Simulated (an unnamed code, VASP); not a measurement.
# VN: VASP beside the unnamed code

Aim: how closely do two programs agree when they are given the same cell, functional and k mesh? The cell comes out of the VASP series on this material, whose earlier steps may have relaxed, scaled or displaced it; both programs get it as it stands.

Method: plane waves, with VASP 6.6.1 beside it; electric field gradients at LDA, DFT+U, in the unnamed code.

### Step 1. Set-up

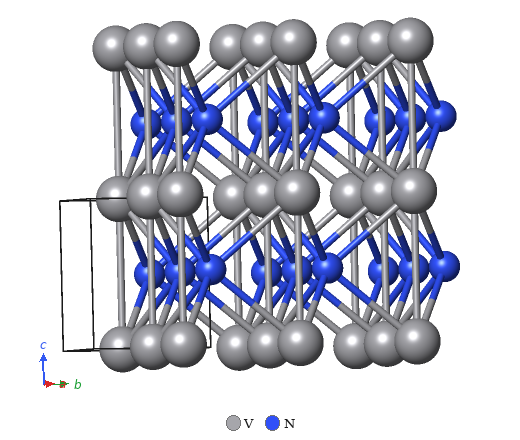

The starting structure, seen slightly off an axis (vanadium grey, nitrogen blue). 3×3×2 cells are drawn. Some periodic images of atoms are drawn too.

As a file:

```
V N
1.0
     2.71755    0.00000    0.00000
    -1.35877    2.35346    0.00000
     0.00000    0.00000    2.62416
V N
1 1
Direct
  0.66667 0.33333 0.00000
  0.33333 0.66667 0.50000
```

### Step 2. The unnamed code: electric field gradients, LDA, DFT+U

The unnamed code runs on its default PAW (the set named soft_2) files.

Field gradients test the density near the nuclei, where the PAW reconstruction matters most.

Input file input.yaml:

```yaml
crystal:
  lattice:
    - [2.7175463694, 0.0, 0.0]
    - [-1.3587731848, 2.3534641919, 0.0]
    - [0.0, 0.0, 2.6241620836]
  atoms:
    - { symbol: V, position: [0.66666667, 0.33333333, 0.0] }
    - { symbol: "N", position: [0.33333333, 0.66666667, 0.5] }
hamiltonian:
  xc: lda
  pseudopotentials: { kind: paw }
  hubbard: { sites: [{ species: V, l: d, u_eff: 3.0 }] }
magnetization:
  spin_polarized: true
kpoints:
  mp_grid: { grid: [9, 9, 8] }
scf:
  occupations: { method: gaussian, width: 0.05 }
  n_extra_bands: 6
output:
  forces: true
  stress: true
  eigenvalues: true
  efg: {}
```

On the command line:

```console
$ dft run input.yaml --threads 2 --pin off --max-ram 4608MiB --backend cpu --events-out ev --progress --plain --runs-dir out
```

Numbers of over 12 decimals in the logs are rounded to 6 here.

The log of the run:

```text
V: projections on atomic orbitals take those of the free atom [Ne] 3s2 3p6 3d3 4s2, of charge +0.00 (hamiltonian.pseudopotentials.projection_atoms); the dataset's partial waves leave at most 5.8e-7 of an orbital's norm unspanned inside its sphere
N: projections on atomic orbitals take those of the free atom [He] 2s2 2p3, of charge +0.00 (hamiltonian.pseudopotentials.projection_atoms); the dataset's partial waves leave at most 9.3e-9 of an orbital's norm unspanned inside its sphere
scf.n_extra_bands = 6 over 9 filled bands (N_el = 18.0): the run solves 15 bands
Engine: dft, aarch64-unknown-linux-gnu
Pseudopotentials: kind: paw
Pseudopotential: V, paw, valence charge 13, recommended cutoff 420 eV (normal), V.paw
Pseudopotential: N, paw, valence charge 5, recommended cutoff 420 eV (normal), N.paw
Functional definition: SPW92
  exchange = slater_x
  correlation = pw_c
Crystal: 2 atoms, lattice volume = 16.783 Å³
Basis set: ecut = 420 eV, 327 PW (Γ)
Bands: 15, of which v1, the nominal top of the filled ones, is band 9 counted from 1 (8 counted from 0)
Symmetry: 12 space group operations
Space group: P-6m2 (ITA 187), of the structure as read, at distance tolerance 2.6e-5 Å
k-points: 60 of 648 (time reversal used)
Non-local potential: V, projectors of the file, l = 0: 3, l = 1: 2, l = 2: 3, l = 3: 1
Non-local potential: N, projectors of the file, l = 0: 2, l = 1: 2, l = 2: 1
PAW form: soft (Blöchl's): semilocal exchange-correlation on the pseudo side does not see the compensation charge
PAW frozen core: V, regenerated for the run's functional, and the local potential with it (the file was generated under x = pbe(κ = 0.804, μ = 0.219515), c = pbe(β = 0.066725))
PAW frozen core: N, regenerated for the run's functional, and the local potential with it (the file was generated under x = pbe(κ = 0.804, μ = 0.219515), c = pbe(β = 0.066725))
PAW one-centre angular grid: V, 590 points (default); XC on 64 Gauss nodes
PAW one-centre angular grid: N, 110 points (default); XC on 64 Gauss nodes
Initial density: superposition of atomic densities (chi_scale 0.1, normalization cell, long waves kept (reshape's long-wave potential 0.00 eV rms))
Initial wavefunctions: pseudopotential atomic-orbital guess
Functional: x = slater, c = lda
SCF iter   1: F=—  HF=-3233.832833 eV  |F-HF|=—  |Δ(HF+E_count)|=         —  Δρ=4.50e-2 (↑4.50e-2 ↓4.50e-2)  dr2=1.29e0  dr2_m=0.00e0  M=0.000 μB ∫|m|=0.000 μB  β_m=0.30  ethr=3.10e-3  ⟨swp⟩=4.5  Hψ=4045  notcnv=0
preconditioner: auto → none  [insulator: Δε(μ)=0.177 eV  Ē_g=12.703 eV  σ=0.050 eV  W_gap=0.88  n_scr=8 (ndim 8)  ℏωp=28.7 eV  f_vac=0.000  D(μ)=0.16/eV (n_scr^D=0)  ε∞_Penn≈6.1]
SCF iter   2: F=—  HF=-3232.244883 eV  |F-HF|=—  |Δ(HF+E_count)|=    1.59e0  Δρ=1.21e-1 (↑1.21e-1 ↓7.67e-2)  dr2=7.18e-1  dr2_m=1.39e0  M=1.504 μB ∫|m|=1.504 μB  ethr=3.10e-3  ⟨swp⟩=3.0  Hψ=2059  notcnv=0  defer=101
Mixer restart at iter 2: flushing history
SCF iter   3: F=—  HF=-3233.316578 eV  |F-HF|=—  |Δ(HF+E_count)|=         —  Δρ=8.46e-2 (↑6.16e-2 ↓8.46e-2)  dr2=4.14e-1  dr2_m=7.23e-1  M=0.292 μB ∫|m|=0.465 μB  β_m=0.30  ethr=3.10e-3  ⟨swp⟩=3.0  Hψ=4158  notcnv=0  defer=69
SCF iter   4: F=—  HF=-3233.483654 eV  |F-HF|=—  |Δ(HF+E_count)|=   1.67e-1  Δρ=6.54e-2 (↑6.54e-2 ↓5.20e-2)  dr2=1.12e-1  dr2_m=5.05e-1  M=0.171 μB ∫|m|=0.327 μB  β_m=0.47  ethr=2.30e-3  ⟨swp⟩=2.3  Hψ=3108  notcnv=0  defer=166
SCF iter   5: F=—  HF=-3233.664070 eV  |F-HF|=—  |Δ(HF+E_count)|=   1.80e-1  Δρ=4.87e-2 (↑3.11e-2 ↓4.87e-2)  dr2=1.89e-1  dr2_m=2.10e-1  M=0.081 μB ∫|m|=0.232 μB  β_m=0.64  ethr=6.21e-4  ⟨swp⟩=3.1  Hψ=3401  notcnv=0  defer=196
SCF iter   6: F=—  HF=-3233.739872 eV  |F-HF|=—  |Δ(HF+E_count)|=   7.58e-2  Δρ=8.32e-3 (↑8.32e-3 ↓4.85e-3)  dr2=7.48e-3  dr2_m=5.14e-3  M=0.008 μB ∫|m|=0.058 μB  β_m=0.66  ethr=6.21e-4  ⟨swp⟩=2.3  Hψ=2987  notcnv=0  defer=197
SCF iter   7: F=—  HF=-3233.741850 eV  |F-HF|=—  |Δ(HF+E_count)|=   1.98e-3  Δρ=2.98e-3 (↑2.98e-3 ↓2.45e-3)  dr2=4.50e-4  dr2_m=1.00e-3  M=0.011 μB ∫|m|=0.051 μB  β_m=0.72  ethr=4.16e-5  ⟨swp⟩=2.1  Hψ=2969  notcnv=0  defer=202
SCF iter   8: F=—  HF=-3233.742560 eV  |F-HF|=—  |Δ(HF+E_count)|=   7.09e-4  Δρ=1.80e-3 (↑1.80e-3 ↓1.75e-3)  dr2=1.15e-5  dr2_m=4.80e-4  M=0.007 μB ∫|m|=0.032 μB  β_m=0.84  ethr=2.50e-6  ⟨swp⟩=2.0  Hψ=2804  notcnv=0  defer=202
Mixer restart at iter 8: flushing history
SCF iter   9: F=—  HF=-3233.743139 eV  |F-HF|=—  |Δ(HF+E_count)|=         —  Δρ=7.26e-5 (↑7.26e-5 ↓7.26e-5)  dr2=2.54e-6  dr2_m=0.00e0  M=0.000 μB ∫|m|=0.000 μB  β_m=0.84  ethr=6.39e-8  ⟨swp⟩=4.9  Hψ=3304  notcnv=0  defer=32
SCF iter  10: F=—  HF=-3233.743141 eV  |F-HF|=—  |Δ(HF+E_count)|=   2.05e-6  Δρ=1.30e-4 (↑1.30e-4 ↓1.30e-4)  dr2=1.17e-5  dr2_m=0.00e0  M=0.000 μB ∫|m|=0.000 μB  β_m=0.60  ethr=1.41e-8  ⟨swp⟩=2.0  Hψ=1625  notcnv=0  defer=32  recentre
SCF iter  11: F=—  HF=-3233.743139 eV  |F-HF|=—  |Δ(HF+E_count)|=   1.90e-6  Δρ=5.20e-5 (↑5.20e-5 ↓5.20e-5)  dr2=1.81e-6  dr2_m=0.00e0  M=0.000 μB ∫|m|=0.000 μB  β_m=0.49  ethr=1.41e-8  ⟨swp⟩=2.0  Hψ=1100  notcnv=0  defer=32
SCF iter  12: F=-3233.743139 eV  HF=-3233.743139 eV  |F-HF|=2.24e-8  |Δ(HF+E_count)|=   2.42e-7  Δρ=7.42e-6 (↑7.42e-6 ↓7.42e-6)  dr2=9.48e-9  dr2_m=0.00e0  M=0.000 μB ∫|m|=0.000 μB  ethr=5.56e-10  ⟨swp⟩=5.5  Hψ=3598  notcnv=0
SCF 1 converged in 12 iterations: F = -3233.743139 eV  dr2 = 9.48e-9
  greatest PAW one-centre occupation: 1.000 electrons in one spin orbital (limit 2), on the V atom at site 0 (counted from 0), in its partial waves of l = 0
SCF converged after 12 iterations
Magnetization: 0.0000 μB (9.0000 up, 9.0000 down)
Absolute magnetization: 0.0000 μB (∫|ρ↑−ρ↓|)
Spin contamination: 0.0000 ħ² per cell (⟨S²⟩ above its minimum at these occupations)
Per-site moments (μB) at R_I (Å): [(0.0, 0.843685), (0.0, 0.843685)]
Free energy (F): -3233.743139 eV
Harris-Foulkes:  -3233.743139 eV  (|F-HF|=2.24e-8)
Internal energy: -3233.742935 eV  (E = F + TS)
E sigma→0 (E₀):  -3233.743037 eV
Entropy (-TS):   -0.000205 eV (-0.102 meV/atom)
Fermi energy:    18.056744 eV
--- Per-component energies (eV) ---
  E_band       = -95.214220
  E_kinetic    = 470.610479
  E_local      = -936.345912  (includes V_loc(G=0)·N_el)
  E_nonlocal   = 2.706203
  E_hartree    = 413.344139
  E_xc         = -191.001730
  E_vxc        = -243.771792  (∫ρ·V_xc dr)
  E_hubbard    = 3.429466  (on-site DFT+U / exact-exchange correction)
  E_vhub       = 1.218577  (the Hubbard potential's part of the band-sum identity)
  E_paw        = -1178.189906  (= ΣΔE_a)
  E_vpaw       = -216.321011  (= ΣTr[D̂ρ^β])
  E_aug_tail   = 0.000354  (compensation charges beyond the density's cutoff)
  E_ewald      = -1818.722222
  E_core_change = 0.426194  (= ΣΔE_core)
  E_smearing   = -0.000205  (= −TS)
  E_closure    = 0.000000  (closes the sum)
  Σ components = -3233.743139   (vs F -3233.743139, Δ=0.00e0)
--- Forces (eV/Å), atoms counted from 1 ---
  atom   1  V      0.00000000     0.00000000     0.00000000
  atom   2  N      0.00000000     0.00000000     0.00000000
  max |Σ_I F_I| component: 2.41e-16 eV/Å
--- Stress (GPa, compression-positive) ---
       -6.784383      -0.000000       0.000000
        0.000000      -6.784383       0.000000
        0.000000       0.000000      -9.362614
  P = ⅓ Tr σ = -7.6438 GPa (-76.438 kbar)
--- PAW observables at the nuclei: V_zz in 10²¹ V/m², potentials from the cell's mean, atoms counted from 1 ---
  atom   1  V  V_zz =    -0.873395   η = 0.0000   by run symmetry: allowed
            electrostatic potential = -2698.430894 V   contact ρ = 65594.852438 e/Å³   contact ρ_s (e/Å³): all electrons -0.000000, valence +0.000000
  atom   2  N  V_zz =    -0.159992   η = 0.0000   by run symmetry: allowed
            electrostatic potential = -523.738037 V   contact ρ = 1391.184102 e/Å³   contact ρ_s (e/Å³): all electrons +0.000000, valence +0.000000
--- Band table (eV; the first three rows and the last of 120) ---
  k-point 0 ↑: bands = [... 5 lower, 14.4700, 14.4700, 14.9477, 16.4695, 20.2327, 20.2327, 21.5569, 21.5569, ... 2 higher]
  k-point 1 ↑: bands = [... 5 lower, 13.9991, 14.6132, 14.6132, 17.0991, 19.5688, 19.5688, 21.8548, 21.8548, ... 2 higher]
  k-point 2 ↑: bands = [... 5 lower, 12.2162, 14.9789, 14.9789, 18.2944, 18.6020, 18.6020, 21.8668, 21.8668, ... 2 higher]
  k-point 59 ↓: bands = [... 5 lower, 10.8082, 11.8091, 14.5282, 17.7782, 20.4874, 21.3836, 22.3190, 24.0414, ... 2 higher]
Occupation matrices written to <dir>
```

The job ended after 5.6 s (2 threads of Arm Neoverse N1, shared host; peak memory 0.34 GiB).

In the SCF lines HF is the Harris–Foulkes energy and dr2 the Hartree energy of the density residual, in eV; the loop may stop once dr2 is under the threshold and the program's other checks hold. Hψ counts applications of the Hamiltonian.

The run ends at a pressure of -7.64 GPa.

(Continued in part 2 of 2.)

[Lines on the potential files, build, host, timing and source positions are cut from VASP's logs without a mark.]

[Logs are printed without paths, hosts, clocks, repeated set-up lines and the standing remarks that a program may print on its own settings, such as how far it seeks lower states.]

[Hosts, paths, dates, database ids (printed as entryN), source tags and the programs' standing remarks are cut or masked in the printed files.]
